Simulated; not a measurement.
# Charge state 0 of V_O (site 1) in HfO2 (P2_1/c)

One charge state (0) of a vacancy in HfO2 (P2_1/c), run in a cell of 96 host atoms with 1 O taken out.

Calculated with an electronic-structure code; plane-wave PAW DFT, r2SCAN; relaxation and single points of a defect supercell.

## 1. Starting point

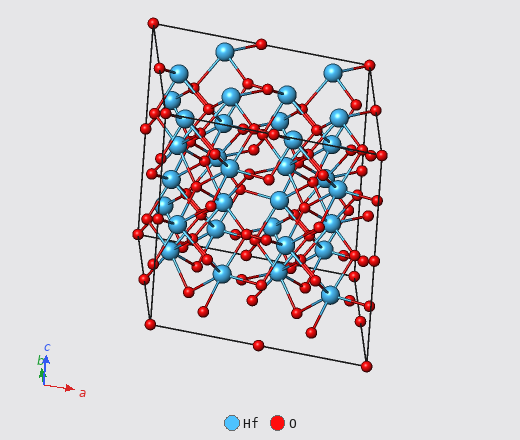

Start, viewed slightly off an axis; hafnium blue, oxygen red. Bonds to atoms that aren't drawn are left out. Some periodic images of atoms are drawn too.

The cell holds 95 atoms: 32 Hf and 63 O. Cell: a = 10.229 Å, b = 10.363 Å, c = 10.593 Å, α = 90.0°, β = 99.5°, γ = 90.0°. It derives from HfO2 (space group P2_1/c). Nearest the centre at fractional (0.535, 0.583, 0.422): Hf73 at 2.04 Å, Hf2 at 2.05 Å, Hf87 at 2.14 Å, O90 at 2.53 Å, O22 at 2.57 Å, O92 at 2.79 Å, O81 at 2.79 Å, O11 at 2.83 Å.

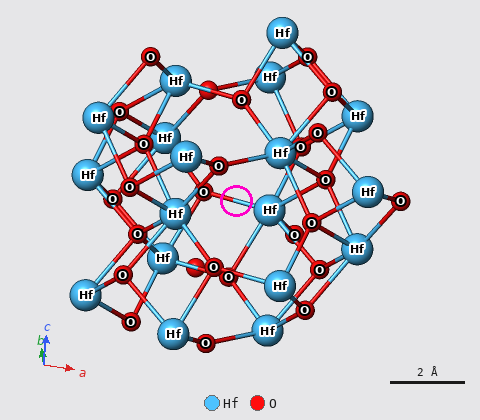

The atoms within 5 Å of the centre. A ring marks the centre wherever it is empty.

Screening for the image-charge correction: ε∞ = principal values (4.69, 5.07, 5.10), ε0 = principal values (14.94, 18.84, 20.97), from a response run on this crystal (DFPT, PBEsol) at that run's own cell.

The cell's shortest repeat is 10.2 Å.

## 2. Relaxing the atoms, r2SCAN

Each atom starts 0.05 Å or so off its site in a random direction. Forces are taken at one point at (¼, ¼, ¼).

q0.relax/input.yaml

```yaml
crystal:
  lattice:
    - [10.2294522, 0.0, 0.00878038]
    - [0.0, 10.36262891, 0.0]
    - [-1.75043947, 0.0, 10.44767384]
  atoms:
    - { symbol: Hf, position: [0.13808868, 0.22908634, 0.35413073] }
    - { symbol: Hf, position: [0.36191132, 0.47908634, 0.39586927] }
    - { symbol: Hf, position: [0.36191132, 0.27091366, 0.14586927] }
[... 1 atom line left out ...]
    - { symbol: O, position: [0.22399851, 0.37118579, 0.48921099] }
[... 2 atom lines left out ...]
    - { symbol: O, position: [0.22399851, 0.37881421, 0.23921099] }
[... 1 atom line left out ...]
    - { symbol: O, position: [0.46502867, 0.41673775, 0.07786842] }
    - { symbol: O, position: [0.46502867, 0.33326225, 0.32786842] }
[... 3 atom lines left out ...]
    - { symbol: Hf, position: [0.36191132, 0.27091366, 0.64586927] }
[... 6 atom lines left out ...]
    - { symbol: O, position: [0.46502867, 0.41673775, 0.57786842] }
[... 2 atom lines left out ...]
    - { symbol: Hf, position: [0.13808868, 0.72908634, 0.35413073] }
    - { symbol: Hf, position: [0.36191132, 0.97908634, 0.39586927] }
    - { symbol: Hf, position: [0.36191132, 0.77091366, 0.14586927] }
    - { symbol: Hf, position: [0.13808868, 0.52091366, 0.10413073] }
    - { symbol: O, position: [0.22399851, 0.87118579, 0.48921099] }
    - { symbol: O, position: [0.27600149, 0.62118579, 0.26078901] }
    - { symbol: O, position: [0.27600149, 0.62881421, 0.01078901] }
    - { symbol: O, position: [0.22399851, 0.87881421, 0.23921099] }
[... 1 atom line left out ...]
    - { symbol: O, position: [0.46502867, 0.91673775, 0.07786842] }
    - { symbol: O, position: [0.46502867, 0.83326225, 0.32786842] }
[... 3 atom lines left out ...]
    - { symbol: Hf, position: [0.36191132, 0.77091366, 0.64586927] }
    - { symbol: Hf, position: [0.13808868, 0.52091366, 0.60413073] }
[... 1 atom line left out ...]
    - { symbol: O, position: [0.27600149, 0.62118579, 0.76078901] }
    - { symbol: O, position: [0.27600149, 0.62881421, 0.51078901] }
[... 2 atom lines left out ...]
    - { symbol: O, position: [0.46502867, 0.91673775, 0.57786842] }
[... 2 atom lines left out ...]
    - { symbol: Hf, position: [0.63808868, 0.22908634, 0.35413073] }
    - { symbol: Hf, position: [0.86191132, 0.47908634, 0.39586927] }
[... 2 atom lines left out ...]
    - { symbol: O, position: [0.72399851, 0.37118579, 0.48921099] }
[... 2 atom lines left out ...]
    - { symbol: O, position: [0.72399851, 0.37881421, 0.23921099] }
[... 6 atom lines left out ...]
    - { symbol: Hf, position: [0.86191132, 0.27091366, 0.64586927] }
    - { symbol: Hf, position: [0.63808868, 0.02091366, 0.60413073] }
[... 3 atom lines left out ...]
    - { symbol: O, position: [0.72399851, 0.37881421, 0.73921099] }
    - { symbol: O, position: [0.53497133, 0.16673775, 0.67213158] }
    - { symbol: O, position: [0.96502867, 0.41673775, 0.57786842] }
[... 2 atom lines left out ...]
    - { symbol: Hf, position: [0.63808868, 0.72908634, 0.35413073] }
[... 2 atom lines left out ...]
    - { symbol: Hf, position: [0.63808868, 0.52091366, 0.10413073] }
    - { symbol: O, position: [0.72399851, 0.87118579, 0.48921099] }
    - { symbol: O, position: [0.77600149, 0.62118579, 0.26078901] }
[... 1 atom line left out ...]
    - { symbol: O, position: [0.72399851, 0.87881421, 0.23921099] }
    - { symbol: O, position: [0.53497133, 0.66673775, 0.17213158] }
[... 2 atom lines left out ...]
    - { symbol: Hf, position: [0.63808868, 0.72908634, 0.85413073] }
[... 1 atom line left out ...]
    - { symbol: Hf, position: [0.86191132, 0.77091366, 0.64586927] }
    - { symbol: Hf, position: [0.63808868, 0.52091366, 0.60413073] }
[... 1 atom line left out ...]
    - { symbol: O, position: [0.77600149, 0.62118579, 0.76078901] }
    - { symbol: O, position: [0.77600149, 0.62881421, 0.51078901] }
    - { symbol: O, position: [0.72399851, 0.87881421, 0.73921099] }
    - { symbol: O, position: [0.53497133, 0.66673775, 0.67213158] }
[... 2 atom lines left out ...]
    - { symbol: O, position: [0.53497133, 0.58326225, 0.92213158] }
  host:
    repeats: [2, 2, 2]
    atoms:
      - { symbol: Hf, position: [0.27617736, 0.45817268, 0.70826145] }
      - { symbol: Hf, position: [0.72382264, 0.95817268, 0.79173855] }
      # ... 10 more atoms of the perfect host
basis:
  ecutwfc: 500
  xc_grid: 2
hamiltonian:
  xc: r2scan
  pseudopotentials: { kind: paw, paw: { folder: soft_1 } }
kpoints:
  mp_grid: { grid: [1, 1, 1], shift: [0.25, 0.25, 0.25] }
scf:
  occupations: { method: fixed }
  max_iter: 80
output:
  forces: true
  charged_corrections:
    epsilon: [[5.04, 0.0, 0.14], [0.0, 5.07, 0.0], [0.14, 0.0, 4.75]]
    static_epsilon: [[20.65, 0.0, 1.35], [0.0, 18.84, 0.0], [1.35, 0.0, 15.26]]
    defect_position: [0.534971, 0.583262, 0.422132]
relax:
  f_tol: 0.02
  max_steps: 80
  random_displacement: { amplitude: 0.05, seed: 2973 }
checkpoint:
  write: "../q0.relax.run"
  compress: false
  write_wavefunctions: true
  write_every: 100000
```

Run with:

```bash
$ dft run input.yaml --threads 10 --pin off --max-ram 37683MiB --backend cuda --events-out ev --progress --plain --runs-dir out
```

Numbers of over 12 decimals in the logs are rounded to 6 here.

The log of the run:

```text
[... repeated set-up lines and file paths are left out, and long positions are rounded to six places ...]
Engine: dft, x86_64-unknown-linux-gnu
Pseudopotentials: kind: paw
Pseudopotential: Hf, paw, valence charge 26, recommended cutoff 500 eV (meta_gga), soft_1/Hf.paw
Pseudopotential: O, paw, valence charge 6, recommended cutoff 500 eV (meta_gga), soft_1/O.paw
Functional definition: r2SCAN
  parameter k0 = 0.174
  parameter k1 = 0.065
  parameter a1 = 4.9479
  exchange = r2scan_x(k0 = k0, k1 = k1, a1 = a1)
  correlation = r2scan_c
device memory: the entry about to start is reckoned to put 7.3 GiB on a device that reports 78.6 GiB free
GPU FFT provider: cuFFT
GPU libraries: cuBLAS 13.8.2, cuFFT 12.4.0, cuSOLVER 12.3.4
Crystal: 95 atoms, lattice volume = 1107.655 Å³
Basis set: ecut = 500 eV, 28081 PW (Γ), exchange–correlation on 150×160×160 points (8 copies of the dense FFT grid, shifted against one another)
Bands: 726, of which v1, the nominal top of the filled ones, is band 605 counted from 1 (604 counted from 0)
Symmetry: 1 space group operations
k-points: 1
Non-local potential: Hf, projectors of the file, l = 0: 3, l = 1: 2, l = 2: 2, l = 3: 3
Non-local potential: O, projectors of the file, l = 0: 2, l = 1: 2, l = 2: 1
PAW form: soft (Blöchl's): semilocal exchange-correlation on the pseudo side does not see the compensation charge
PAW frozen core: Hf, regenerated for the run's functional (the file was generated under x = pbe(κ = 0.804, μ = 0.219515), c = pbe(β = 0.066725))
PAW frozen core: O, regenerated for the run's functional (the file was generated under x = pbe(κ = 0.804, μ = 0.219515), c = pbe(β = 0.066725))
PAW one-centre angular grid: Hf, 974 points (default); XC on 224 Gauss nodes
PAW one-centre angular grid: O, 302 points (default); XC on 160 Gauss nodes
Initial density: superposition of atomic densities (chi_scale 0.1, normalization cell, long waves kept (reshape's long-wave potential 0.29 eV rms))
Initial wavefunctions: pseudopotential atomic-orbital guess
GPU buffer pool allocated for 480000 grid points (all kernels)
GPU transforms: local potential: pruned to the plane-wave sphere, on 75×75×80; band sums: pruned to the plane-wave sphere, on 75×80×80
Functional: x = r2scan, c = r2scan; τ floored in thin density (d = 2e-4 eV/Å³)
SCF iter   1: F=—  HF=-539504.425119 eV  |F-HF|=—  |Δ(HF+E_count)|=         —  Δρ=8.90e-2  dr2=7.29e1  dr2_τ=5.05e0  ethr=3.10e-3  ⟨swp⟩=4.0  Hψ=1948  notcnv=0  defer=117
preconditioner: auto → Resta (q_TF=auto, 2.769 Å⁻¹)  ε∞=4.6  [insulator: Δε(μ)=2.011 eV  Ē_g=20.004 eV  n_scr=410 (ndim 8)  ℏωp=37.8 eV  f_vac=0.009  ε∞_Penn≈4.6]
SCF iter   2: F=—  HF=-539495.939402 eV  |F-HF|=—  |Δ(HF+E_count)|=    8.49e0  Δρ=4.44e-2  dr2=1.97e1  dr2_τ=1.34e0  ethr=3.10e-3  ⟨swp⟩=3.0  Hψ=1419  notcnv=0  defer=118
SCF iter   3: F=—  HF=-539495.244664 eV  |F-HF|=—  |Δ(HF+E_count)|=   6.95e-1  Δρ=2.28e-2  dr2=5.04e0  dr2_τ=5.58e-1  ethr=1.63e-3  ⟨swp⟩=2.0  Hψ=1274  notcnv=0  defer=117
SCF iter   4: F=—  HF=-539493.933573 eV  |F-HF|=—  |Δ(HF+E_count)|=    1.31e0  Δρ=7.56e-3  dr2=4.69e-1  dr2_τ=3.49e-2  ethr=4.17e-4  ⟨swp⟩=3.0  Hψ=1222  notcnv=0  defer=118
SCF iter   5: F=—  HF=-539494.120352 eV  |F-HF|=—  |Δ(HF+E_count)|=   1.87e-1  Δρ=3.43e-3  dr2=1.29e-1  dr2_τ=1.84e-2  ethr=3.88e-5  ⟨swp⟩=2.0  Hψ=1286  notcnv=0  defer=119
SCF iter   6: F=—  HF=-539494.088980 eV  |F-HF|=—  |Δ(HF+E_count)|=   3.14e-2  Δρ=6.79e-4  dr2=5.88e-3  dr2_τ=6.41e-4  ethr=1.06e-5  ⟨swp⟩=2.0  Hψ=1203  notcnv=0  defer=119
SCF iter   7: F=—  HF=-539494.093916 eV  |F-HF|=—  |Δ(HF+E_count)|=   4.94e-3  Δρ=3.24e-4  dr2=1.24e-3  dr2_τ=1.26e-4  ethr=4.86e-7  ⟨swp⟩=2.0  Hψ=1216  notcnv=0  defer=119
SCF iter   8: F=—  HF=-539494.094480 eV  |F-HF|=—  |Δ(HF+E_count)|=   5.64e-4  Δρ=2.30e-4  dr2=4.59e-4  dr2_τ=6.58e-5  ethr=1.02e-7  ⟨swp⟩=3.0  Hψ=1215  notcnv=0  defer=119
SCF iter   9: F=—  HF=-539494.094139 eV  |F-HF|=—  |Δ(HF+E_count)|=   3.41e-4  Δρ=6.46e-5  dr2=4.32e-5  dr2_τ=3.52e-6  ethr=3.79e-8  ⟨swp⟩=3.0  Hψ=1237  notcnv=0  defer=119
SCF iter  10: F=-539494.094149 eV  HF=-539494.094154 eV  |F-HF|=4.87e-6  |Δ(HF+E_count)|=   1.52e-5  Δρ=3.13e-5  dr2=9.82e-6  dr2_τ=1.24e-6  ethr=8.26e-10  ⟨swp⟩=5.0  Hψ=2932  notcnv=0
SCF 1 converged in 10 iterations: F = -539494.094149 eV  dr2 = 9.82e-6
  greatest PAW one-centre occupation: 0.999 electrons in one spin orbital (limit 2), on the Hf atom at site 25 (counted from 0), in its partial waves of l = 3
relax step   1: F+E_penalty+E_count = -539494.09414903 eV  Δ(F+E_penalty+E_count) = +0.000e0 eV  max|allowed force component| = 2.048e0 eV/Å  Δτ_max = 0.0000 Å  (10 SCF iters, dr2 threshold 1.00e-5 eV, accepted)
[... the SCF cycles and remarks between the steps are left out from here to the last step ...]
relax step   2: F+E_penalty+E_count = -539495.47084296 eV  Δ(F+E_penalty+E_count) = -1.377e0 eV  max|allowed force component| = 9.333e-1 eV/Å  Δτ_max = 0.1109 Å  (7 SCF iters, dr2 threshold 1.00e-4 eV, accepted)
relax step   3: F+E_penalty+E_count = -539496.23389940 eV  Δ(F+E_penalty+E_count) = -7.631e-1 eV  max|allowed force component| = 2.604e-1 eV/Å  Δτ_max = 0.0810 Å  (7 SCF iters, dr2 threshold 5.44e-5 eV, accepted)
relax step   4: F+E_penalty+E_count = -539496.23939609 eV  Δ(F+E_penalty+E_count) = -5.497e-3 eV  max|allowed force component| = 2.885e-1 eV/Å  Δτ_max = 0.0400 Å  (7 SCF iters, dr2 threshold 5.28e-6 eV, accepted)
relax step   5: F+E_penalty+E_count = -539496.25471305 eV  Δ(F+E_penalty+E_count) = -1.532e-2 eV  max|allowed force component| = 4.362e-2 eV/Å  Δτ_max = 0.0374 Å  (6 SCF iters, dr2 threshold 6.48e-6 eV, accepted)
SCF iter   1: F=—  HF=-539496.246164 eV  |F-HF|=—  |Δ(HF+E_count)|=         —  Δρ=4.70e-4  dr2=1.36e-3  dr2_τ=2.17e-2  ethr=1.53e-6  ⟨swp⟩=5.0  Hψ=1670  notcnv=0  defer=119
SCF iter   2: F=—  HF=-539496.248899 eV  |F-HF|=—  |Δ(HF+E_count)|=   2.73e-3  Δρ=2.36e-4  dr2=2.89e-4  dr2_τ=3.32e-5  ethr=1.12e-7  ⟨swp⟩=2.0  Hψ=1413  notcnv=0  defer=119
SCF iter   3: F=—  HF=-539496.248879 eV  |F-HF|=—  |Δ(HF+E_count)|=   1.94e-5  Δρ=6.83e-5  dr2=2.40e-5  dr2_τ=3.42e-6  ethr=2.39e-8  ⟨swp⟩=2.0  Hψ=1214  notcnv=0  defer=119
SCF iter   4: F=—  HF=-539496.255339 eV  |F-HF|=—  |Δ(HF+E_count)|=   6.46e-3  Δρ=2.65e-5  dr2=4.96e-6  dr2_τ=6.66e-7  ethr=1.98e-9  ⟨swp⟩=3.0  Hψ=1214  notcnv=0  defer=117
SCF iter   5: F=—  HF=-539496.255338 eV  |F-HF|=—  |Δ(HF+E_count)|=   9.26e-7  Δρ=8.06e-6  dr2=6.25e-7  dr2_τ=9.58e-8  ethr=4.10e-10  ⟨swp⟩=3.0  Hψ=1220  notcnv=0  defer=117
SCF iter   6: F=—  HF=-539496.255338 eV  |F-HF|=—  |Δ(HF+E_count)|=   1.78e-7  Δρ=4.65e-6  dr2=1.65e-7  dr2_τ=1.55e-8  ethr=8.26e-12  ⟨swp⟩=5.0  Hψ=3149  notcnv=0
SCF iter   7: F=-539496.255338 eV  HF=-539496.255338 eV  |F-HF|=2.21e-9  |Δ(HF+E_count)|=   5.94e-8  Δρ=2.31e-6  dr2=4.17e-8  dr2_τ=5.56e-9  ethr=8.26e-12  ⟨swp⟩=4.0  Hψ=2515  notcnv=0
SCF 6 converged in 7 iterations: F = -539496.255338 eV  dr2 = 4.17e-8
relax step   6: F+E_penalty+E_count = -539496.25533808 eV  Δ(F+E_penalty+E_count) = -6.250e-4 eV  max|allowed force component| = 1.824e-2 eV/Å  Δτ_max = 0.0135 Å  (7 SCF iters, accepted)
NSCF: frozen V_eff on 1 k-points
the band table was solved once a step of the walk had ended and its energy, with any forces and stress, was formed, with the checks that follow a solve (3148 applications of the Hamiltonian). They found nothing against the state; [...]
iter 1 solved again at ethr=3.48e-12 eV; its pass at ethr=3.10e-3 eV (dr2=4.22e-8 eV) is discarded
SCF iter   1: F=—  HF=-539496.255338 eV  |F-HF|=—  |Δ(HF+E_count)|=         —  Δρ=2.31e-6  dr2=4.17e-8  dr2_τ=5.57e-9  ethr=3.48e-12  ⟨swp⟩=2.0  Hψ=2619  notcnv=0
SCF iter   2: F=-539496.255338 eV  HF=-539496.255338 eV  |F-HF|=4.31e-9  |Δ(HF+E_count)|=   5.94e-9  Δρ=1.11e-6  dr2=1.23e-8  dr2_τ=8.54e-10  ethr=3.45e-12  ⟨swp⟩=4.0  Hψ=2324  notcnv=0
SCF 7 converged in 2 iterations: F = -539496.255338 eV  dr2 = 1.23e-8
NSCF: frozen V_eff on 1 k-points
the band table was solved once a step of the walk had ended and its energy, with any forces and stress, was formed, with the checks that follow a solve (2262 applications of the Hamiltonian). They found nothing against the state; [...]
SCF converged after 2 iterations
Free energy (F): -539496.255338 eV
Harris-Foulkes:  -539496.255338 eV  (|F-HF|=4.31e-9)
Internal energy: -539496.255338 eV  (E = F + TS)
E sigma→0 (E₀):  -539496.255338 eV
Fermi energy:    15.441110 eV
--- Per-component energies (eV) ---
  E_band       = -2361.499363
  E_kinetic    = 23685.996074
  E_local      = -237099.451913  (includes V_loc(G=0)·N_el)
  E_nonlocal   = 5217.641790
  E_hartree    = 112720.347238
  E_xc         = -12557.842380
  E_vxc        = -15440.260354  (∫ρ·V_xc dr)
  E_paw        = -257536.033021  (= ΣΔE_a)
  E_vpaw       = -5019.855322  (= ΣTr[D̂ρ^β])
  E_aug_tail   = 0.019857  (compensation charges beyond the density's cutoff)
  E_vtau       = 853.714596  (kinetic-family band-sum trace: ∫τ·v_τ [+ j·A + Jᵃ·Aᵃ] dr)
  E_ewald      = -173935.210424
  E_core_change = 8.277441  (= ΣΔE_core)
  E_smearing   = -0.000000  (= −TS)
  E_closure    = -0.000000  (closes the sum)
  Σ components = -539496.255338   (vs F -539496.255338, Δ=0.00e0)
--- Forces (eV/Å), atoms counted from 1 ---
  atom   1  Hf    -0.00836992    -0.00780592    -0.00520984
  atom   2  Hf    -0.00208255     0.00232750    -0.01046097
  [... 8 atoms left out ...]
  atom  11  O     -0.00254292     0.00832749     0.00384178
  [... 10 atoms left out ...]
  atom  22  O      0.00713427     0.01209162    -0.00801997
  [... 7 atoms left out ...]
  atom  30  O      0.00910763    -0.00454035     0.00196569
  [... 4 atoms left out ...]
  atom  35  O      0.00722265    -0.00745667     0.00001718
  [... 37 atoms left out ...]
  atom  73  Hf    -0.00327592     0.01093477    -0.00193791
  [... 7 atoms left out ...]
  atom  81  O     -0.00525319    -0.00490358     0.01753815
  [... 5 atoms left out ...]
  atom  87  Hf    -0.00077123    -0.00638931     0.00625574
  [... 2 atoms left out ...]
  atom  90  O     -0.01087976    -0.00209623    -0.00422281
  [... 1 atom left out ...]
  atom  92  O      0.00496392    -0.01024387    -0.01820692
  [... 3 atoms left out ...]
  max |Σ_I F_I| component: 3.08e-3 eV/Å
--- Band table (eV) ---
  k-point 0: bands = ["-49.4820", "-49.4640", "-49.4620", "-49.4581", [... 718 left out ...] "21.7245", "21.7512", "21.7690", "21.7939"]
--- Relaxed structure (6 steps of the walk, 6 accepted, 0 SCFs on fresh bases) ---
  F+E_penalty+E_count = -539496.25533808 eV   max|allowed force component| = 1.824e-2 eV/Å
  atoms:
    - { symbol: Hf, position: [0.138774, 0.229281, 0.353525] }
    - { symbol: Hf, position: [0.364234, 0.480815, 0.395766] }
    [... 8 atoms left out ...]
    - { symbol: O, position: [0.467249, 0.337070, 0.326296] }
    [... 10 atoms left out ...]
    - { symbol: O, position: [0.465784, 0.419150, 0.574500] }
    [... 7 atoms left out ...]
    - { symbol: O, position: [0.276859, 0.621198, 0.261284] }
    [... 4 atoms left out ...]
    - { symbol: O, position: [0.464337, 0.829654, 0.330982] }
    [... 37 atoms left out ...]
    - { symbol: Hf, position: [0.635345, 0.724489, 0.357234] }
    [... 7 atoms left out ...]
    - { symbol: O, position: [0.533122, 0.662169, 0.177804] }
    [... 5 atoms left out ...]
    - { symbol: Hf, position: [0.637482, 0.521067, 0.603861] }
    [... 2 atoms left out ...]
    - { symbol: O, position: [0.770102, 0.628742, 0.509634] }
    [... 1 atom left out ...]
    - { symbol: O, position: [0.535544, 0.666620, 0.671224] }
    [... 3 atoms left out ...]
```

Wall time 14 s (1 × NVIDIA H100 80GB HBM3 with 10 threads of AMD EPYC 7R13 (Zen 3), shared host); peak memory 2.8 GiB.

Relaxation path:

```
step  energy less that of the first step (eV)  largest force component (eV/Å)
   1                                   0.0000                          2.0480
   2                                  -1.3767                          0.9333
   3                                  -2.1397                          0.2604
   4                                  -2.1452                          0.2885
   5                                  -2.1606                          0.0436
   6                                  -2.1612                          0.0182
```

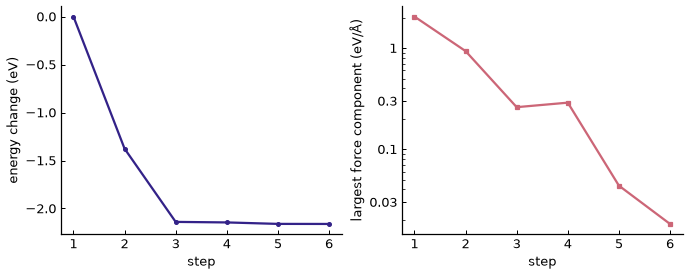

Energy and largest force along the relaxation.

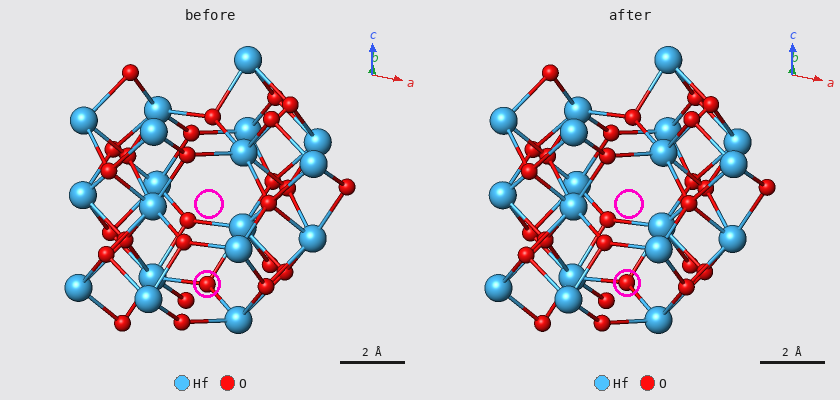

Before and after: the atoms that start within 5 Å of the centre. O81, which moves most, is ringed if it is among them. A ring with no atom in it marks the empty centre.

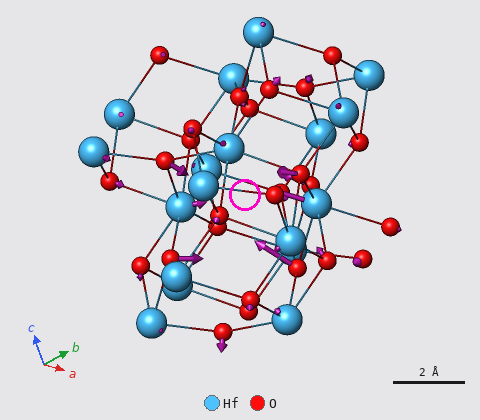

Displacements in the relaxation from the typed sites near the centre, exaggerated, the mean shift taken out; the longest in the cell stands for 0.08 Å. A ring marks the centre wherever it is empty.

The atoms that moved most (Å, from the sites as typed, ahead of the random displacement, the mean shift of all atoms taken out):

```
atom      dx      dy      dz  length
 O81  -0.032  -0.047   0.063   0.084
Hf73  -0.036  -0.047   0.036   0.069
 O90  -0.061   0.000  -0.009   0.062
 O35  -0.015  -0.037   0.036   0.054
 O11   0.023   0.040  -0.013   0.048
 O22   0.011   0.026  -0.032   0.042
 O23   0.013   0.022  -0.023   0.034
 O95  -0.010   0.020   0.020   0.030
```

The largest force component ends at 0.0182 eV/Å, within the tolerance of 0.02 eV/Å. The energy fell by 2.16 eV, counted from the randomly displaced start.

Neighbours of the ideal centre at the end:

```
atom  distance (Å)
Hf73         1.975
 Hf2         2.024
Hf87         2.135
 O90         2.477
 O22         2.525
 O81         2.711
 O92         2.776
 O35         2.783
 O11         2.791
```

[end of part 1 of 2]

[Logs are printed without paths, hosts, clocks, repeated set-up lines and the standing remarks that a program may print on its own settings, such as how far it seeks lower states.]

[Hosts, paths, dates, database ids (printed as entryN), source tags and the programs' standing remarks are cut or masked in the printed files.]

[A defect's name tells the site on which it was built; relaxed atoms can leave that site.]

[For some hosts the program warned that the k-mesh of the response run may be too coarse for force constants and the static dielectric constant; such warnings are not shown here.]
